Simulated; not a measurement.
Run report: ZnSe, single-point calculation (part 1 of 2)

System: ZnSe (32 atoms in the cell).
Method: DFT, PBE, plane waves, PAW, no spin polarisation.

The structure derives from a Materials Project entry.

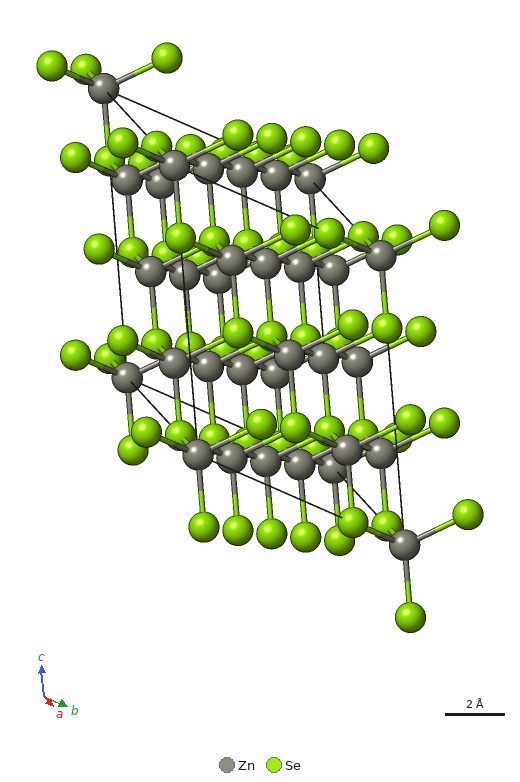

*The input geometry (ball-and-stick view of the cell of the calculation, seen slightly off an axis; bonded neighbours outside the cell are drawn too).*

Input
```yaml
crystal:
  lattice:
    - [5.7317610629, 5.7317610629, 5.7317610629]
    - [-5.7317610629, 5.7317610629, -5.7317610629]
    - [-5.7317610629, -5.7317610629, 5.7317610629]
  atoms:
    - { symbol: Zn, position: [0.5, 0.75, 0.75] }
    - { symbol: Zn, position: [0.5, 0.5, 0.0] }
    - { symbol: Zn, position: [0.75, 0.5, 0.75] }
    - { symbol: Zn, position: [0.5, 0.25, 0.25] }
    - { symbol: Zn, position: [0.75, 0.25, 0.0] }
    - { symbol: Zn, position: [0.0, 0.25, 0.75] }
    - { symbol: Zn, position: [0.5, 0.0, 0.5] }
    - { symbol: Zn, position: [0.75, 0.0, 0.25] }
    - { symbol: Zn, position: [0.0, 0.0, 0.0] }
    - { symbol: Zn, position: [0.25, 0.0, 0.75] }
    - { symbol: Zn, position: [0.75, 0.75, 0.5] }
    - { symbol: Zn, position: [0.0, 0.75, 0.25] }
    - { symbol: Zn, position: [0.25, 0.75, 0.0] }
    - { symbol: Zn, position: [0.0, 0.5, 0.5] }
    - { symbol: Zn, position: [0.25, 0.5, 0.25] }
    - { symbol: Zn, position: [0.25, 0.25, 0.5] }
    - { symbol: Se, position: [0.75, 0.0, 0.0] }
    - { symbol: Se, position: [0.75, 0.75, 0.25] }
    - { symbol: Se, position: [1.0, 0.75, 0.0] }
    - { symbol: Se, position: [0.75, 0.5, 0.5] }
    - { symbol: Se, position: [1.0, 0.5, 0.25] }
    - { symbol: Se, position: [0.25, 0.5, 0.0] }
    - { symbol: Se, position: [0.75, 0.25, 0.75] }
    - { symbol: Se, position: [1.0, 0.25, 0.5] }
    - { symbol: Se, position: [0.25, 0.25, 0.25] }
    - { symbol: Se, position: [0.5, 0.25, 0.0] }
    - { symbol: Se, position: [1.0, 0.0, 0.75] }
    - { symbol: Se, position: [0.25, 0.0, 0.5] }
    - { symbol: Se, position: [0.5, 0.0, 0.25] }
    - { symbol: Se, position: [0.25, 0.75, 0.75] }
    - { symbol: Se, position: [0.5, 0.75, 0.5] }
    - { symbol: Se, position: [0.5, 0.5, 0.75] }
basis:
  ecutwfc: 420
  xc_grid: 2
kpoints:
  mp_grid: { grid: [3, 3, 3], shift: [0.5, 0.5, 0.5] }
hamiltonian:
  xc: pbe
scf:
  occupations: { method: gaussian, width: 0.02 }
output:
  forces: true
  eigenvalues: true
  stress: true
```

Machine: 8 threads of Arm Neoverse V2, 24 GiB of memory available, shared host.

Launch command:
```bash
dft run input.yaml --threads 8 --pin off --max-ram 14336MiB --backend cpu --events-out ev --progress --plain --runs-dir out
```

Log
```
Engine: dft, aarch64-unknown-linux-gnu
Pseudopotentials: kind: paw
Pseudopotential: Zn, paw, valence charge 12, recommended cutoff 420 eV (normal), Zn.paw
Pseudopotential: Se, paw, valence charge 16, recommended cutoff 420 eV (normal), Se.paw
Functional definition: PBE
  parameter kappa = 0.804
  parameter beta = 0.06672455060314922
  exchange = pbe_x(kappa = kappa, mu = beta*pi^2/3)
  correlation = pbe_c(beta = beta)
Crystal: 32 atoms, lattice volume = 753.224 Å³
Basis set: ecut = 420 eV, 14771 PW (Γ), exchange–correlation on 144×144×144 points (8 copies of the dense FFT grid, shifted against one another)
Bands: 269, of which v1, the nominal top of the filled ones, is band 224 counted from 1 (223 counted from 0)
Symmetry: 384 space group operations
Space group: F-43m (ITA 216), of the structure as read, at distance tolerance 9.1e-5 Å
k-points: 4 of 27 (time reversal used)
Non-local potential: Zn, projectors of the file, l = 0: 2, l = 1: 2, l = 2: 3, l = 3: 1
Non-local potential: Se, projectors of the file, l = 0: 2, l = 1: 2, l = 2: 3, l = 3: 1
PAW form: soft (Blöchl's): semilocal exchange-correlation on the pseudo side does not see the compensation charge
PAW one-centre angular grid: Zn, 590 points (default); XC on 64 Gauss nodes
PAW one-centre angular grid: Se, 590 points (default); XC on 64 Gauss nodes
Initial density: superposition of atomic densities (neutral atoms: chi_scale 0, normalization atom), corrected by the library's trained network
Initial wavefunctions: pseudopotential atomic-orbital guess
Functional: x = pbe(κ = 0.804, μ = 0.2195149727645171), c = pbe(β = 0.06672455060314922)
SCF iter   1: F=—  HF=-140632.602032 eV  |F-HF|=—  |Δ(HF+E_count)|=         —  Δρ=8.78e-4  dr2=9.88e-3  ethr=1.77e-3  ⟨swp⟩=6.0  Hψ=4199  notcnv=0  defer=9
preconditioner: auto → Resta (q_TF=auto, 2.502 Å⁻¹)  ε∞=5.5  [insulator: Δε(μ)=2.174 eV  Ē_g=10.809 eV  σ=0.020 eV  W_gap=1.00  n_scr=200 (ndim 8)  ℏωp=23.0 eV  f_vac=0.130  D(μ)=0.00/eV (n_scr^D=0)  ε∞_Penn≈5.5]
SCF iter   2: F=—  HF=-140632.599072 eV  |F-HF|=—  |Δ(HF+E_count)|=   2.96e-3  Δρ=4.72e-4  dr2=2.50e-3  ethr=2.20e-6  ⟨swp⟩=2.0  Hψ=1726  notcnv=0  defer=106
SCF iter   3: F=—  HF=-140632.599360 eV  |F-HF|=—  |Δ(HF+E_count)|=   2.88e-4  Δρ=2.30e-4  dr2=3.25e-4  ethr=5.59e-7  ⟨swp⟩=2.0  Hψ=1489  notcnv=0  defer=72
automatic band count: iteration 3 solves 260 bands in place of 269: the levels show a gap, and the empty bands left out lie too high to hold charge; the band table lists the bands solved (type scf.n_extra_bands for more)
SCF iter   4: F=—  HF=-140632.599328 eV  |F-HF|=—  |Δ(HF+E_count)|=   3.23e-5  Δρ=9.23e-5  dr2=7.02e-5  ethr=7.25e-8  ⟨swp⟩=2.0  Hψ=1486  notcnv=0  defer=72
SCF iter   5: F=—  HF=-140632.599241 eV  |F-HF|=—  |Δ(HF+E_count)|=   8.68e-5  Δρ=3.92e-5  dr2=1.50e-5  ethr=1.57e-8  ⟨swp⟩=2.0  Hψ=1493  notcnv=0  defer=72
SCF iter   6: F=—  HF=-140632.599269 eV  |F-HF|=—  |Δ(HF+E_count)|=   2.76e-5  Δρ=1.09e-5  dr2=9.06e-7  ethr=3.36e-9  ⟨swp⟩=2.0  Hψ=1493  notcnv=0  defer=72
SCF iter   7: F=-140632.599271 eV  HF=-140632.599271 eV  |F-HF|=6.59e-8  |Δ(HF+E_count)|=   1.99e-6  Δρ=2.81e-6  dr2=4.85e-8  ethr=2.23e-11  ⟨swp⟩=8.0  Hψ=4771  notcnv=0
SCF 1 converged in 7 iterations: F = -140632.599271 eV  dr2 = 4.85e-8
  greatest PAW one-centre occupation: 1.000 electrons in one spin orbital (limit 2), on the Se atom at site 31 (counted from 0), in its partial waves of l = 2
SCF converged after 7 iterations
Free energy (F): -140632.599271 eV
Harris-Foulkes:  -140632.599271 eV  (|F-HF|=6.59e-8)
Internal energy: -140632.599271 eV  (E = F + TS)
E sigma→0 (E₀):  -140632.599271 eV
Fermi energy:    7.222603 eV
--- Per-component energies (eV) ---
  E_band       = -6265.882789
  E_kinetic    = 3989.449477
  E_local      = -71063.370635  (includes V_loc(G=0)·N_el)
  E_nonlocal   = 298.920417
  E_hartree    = 32882.857061
  E_xc         = -3856.582622
  E_vxc        = -2394.627624  (∫ρ·V_xc dr)
  E_paw        = -59836.102176  (= ΣΔE_a)
  E_vpaw       = -2861.935647  (= ΣTr[D̂ρ^β])
  E_aug_tail   = -0.014960  (compensation charges beyond the density's cutoff)
  E_ewald      = -43047.755833
  E_smearing   = -0.000000  (= −TS)
  E_closure    = 0.000000  (closes the sum)
  Σ components = -140632.599271   (vs F -140632.599271, Δ=0.00e0)
--- Forces (eV/Å), atoms counted from 1 ---
  atom   1  Zn     0.00000000    -0.00000000    -0.00000000
  atom   2  Zn     0.00000000    -0.00000000    -0.00000000
  atom   3  Zn     0.00000000    -0.00000000    -0.00000000
  atom   4  Zn     0.00000000     0.00000000     0.00000000
  atom   5  Zn     0.00000000     0.00000000    -0.00000000
  atom   6  Zn     0.00000000     0.00000000     0.00000000
  atom   7  Zn     0.00000000    -0.00000000    -0.00000000
  atom   8  Zn     0.00000000     0.00000000    -0.00000000
  atom   9  Zn     0.00000000     0.00000000     0.00000000
  atom  10  Zn     0.00000000     0.00000000     0.00000000
  atom  11  Zn     0.00000000     0.00000000    -0.00000000
  atom  12  Zn     0.00000000     0.00000000     0.00000000
  atom  13  Zn     0.00000000     0.00000000     0.00000000
  atom  14  Zn     0.00000000    -0.00000000     0.00000000
  atom  15  Zn     0.00000000     0.00000000     0.00000000
  atom  16  Zn     0.00000000    -0.00000000     0.00000000
  atom  17  Se    -0.00000000    -0.00000000     0.00000000
  atom  18  Se    -0.00000000    -0.00000000     0.00000000
  atom  19  Se    -0.00000000    -0.00000000     0.00000000
  atom  20  Se    -0.00000000    -0.00000000     0.00000000
  atom  21  Se    -0.00000000    -0.00000000     0.00000000
  atom  22  Se    -0.00000000    -0.00000000     0.00000000
  atom  23  Se    -0.00000000    -0.00000000     0.00000000
  atom  24  Se    -0.00000000     0.00000000     0.00000000
  atom  25  Se    -0.00000000    -0.00000000    -0.00000000
  atom  26  Se    -0.00000000    -0.00000000    -0.00000000
  atom  27  Se    -0.00000000    -0.00000000     0.00000000
  atom  28  Se    -0.00000000    -0.00000000     0.00000000
  atom  29  Se    -0.00000000    -0.00000000     0.00000000
  atom  30  Se    -0.00000000    -0.00000000     0.00000000
  atom  31  Se    -0.00000000    -0.00000000    -0.00000000
  atom  32  Se    -0.00000000    -0.00000000    -0.00000000
  max |Σ_I F_I| component: 1.39e-16 eV/Å
--- Stress (GPa, compression-positive) ---
        0.034407      -0.000000       0.000000
        0.000000       0.034407       0.000000
        0.000000       0.000000       0.034407
  P = ⅓ Tr σ = 0.0344 GPa (0.344 kbar)
--- Band table (eV) ---
  k-point 0: bands = ["-40.4609", "-40.4609", "-40.4609", "-40.4608", "-40.4608", "-40.4608", "-40.4608", "-40.4608", "-40.4608", "-40.4608", "-40.4608", "-40.4608", "-40.4608", "-40.4608", "-40.4608", "-40.4608", "-40.4608", "-40.4608", "-40.4607", "-40.4607", "-40.4607", "-40.4607", "-40.4607", "-40.4607", "-40.4607", "-40.4607", "-40.4607", "-40.4607", "-40.4607", "-40.4607", "-40.4607", "-40.4607", "-40.4607", "-40.4606", "-40.4606", "-40.4606", "-40.4606", "-40.4606", "-40.4606", "-40.4606",
      "-40.4606", "-40.4606", "-40.4606", "-40.4606", "-40.4606", "-40.4606", "-40.4606", "-40.4606", "-40.4570", "-40.4570", "-40.4570", "-40.4570", "-40.4570", "-40.4570", "-40.4570", "-40.4570", "-40.4570", "-40.4570", "-40.4570", "-40.4570", "-40.4570", "-40.4570", "-40.4570", "-40.4570", "-40.4570", "-40.4569", "-40.4569", "-40.4569", "-40.4569", "-40.4569", "-40.4569", "-40.4569", "-40.4569", "-40.4569", "-40.4569", "-40.4569", "-40.4569", "-40.4569", "-40.4569", "-40.4569",
      "-6.5652", "-6.2975", "-6.2975", "-6.2975", "-5.9465", "-5.9465", "-5.9465", "-5.9465", "-5.9465", "-5.9465", "-5.8443", "-5.8443", "-5.8443", "-5.8158", "-5.8158", "-5.8158", "-0.0800", "-0.0748", "-0.0748", "-0.0429", "-0.0429", "-0.0429", "-0.0379", "-0.0379", "-0.0379", "-0.0253", "-0.0253", "-0.0253", "-0.0129", "-0.0129", "-0.0129", "-0.0129", "-0.0129", "-0.0129", "-0.0059", "-0.0059", "-0.0059", "0.0013", "0.0013", "0.0013",
      "0.0317", "0.0317", "0.0317", "0.0317", "0.0317", "0.0317", "0.0516", "0.0516", "0.0516", "0.0957", "0.0957", "0.0957", "0.1300", "0.1300", "0.1300", "0.1476", "0.1476", "0.1476", "0.1476", "0.1476", "0.1476", "0.2010", "0.2010", "0.2010", "0.2342", "0.2342", "0.2342", "0.2402", "0.2402", "0.2534", "0.2534", "0.2534", "0.2547", "0.2547", "0.2547", "0.2615", "0.2615", "0.2615", "0.2615", "0.2615",
      "0.2615", "0.2738", "0.2738", "0.2738", "0.3222", "0.3222", "0.3222", "0.3222", "0.3222", "0.3222", "0.3870", "0.3870", "0.3870", "0.4468", "0.4468", "0.4468", "1.6868", "1.6868", "1.6868", "1.9267", "1.9267", "1.9267", "2.0225", "2.0225", "2.0225", "2.0225", "2.0225", "2.0225", "3.0152", "3.0152", "3.0152", "3.7248", "3.7248", "3.7248", "3.8942", "3.8942", "3.8942", "4.2220", "4.2220", "4.2220",
      "4.2220", "4.2220", "4.2220", "4.4600", "4.5291", "4.5291", "4.5291", "4.9530", "4.9530", "4.9530", "4.9567", "4.9567", "4.9567", "4.9567", "4.9567", "4.9567", "5.3289", "5.3289", "5.3289", "5.8863", "5.8863", "5.8863", "6.0858", "6.0858", "8.7571", "9.3471", "9.3471", "9.3471", "9.8324", "9.8324", "9.8324", "10.1597", "10.1597", "10.1597", "10.3327", "10.3327", "10.3327", "10.3327", "10.3327", "10.3327",
      "10.9022", "10.9022", "10.9022", "11.8127", "11.8127", "11.8127", "11.8127", "11.8127", "11.8127", "12.1622", "12.3003", "12.3003", "12.3004", "12.5280", "12.5280", "12.5556", "12.5556", "12.5556", "12.7765", "12.7765"]
```
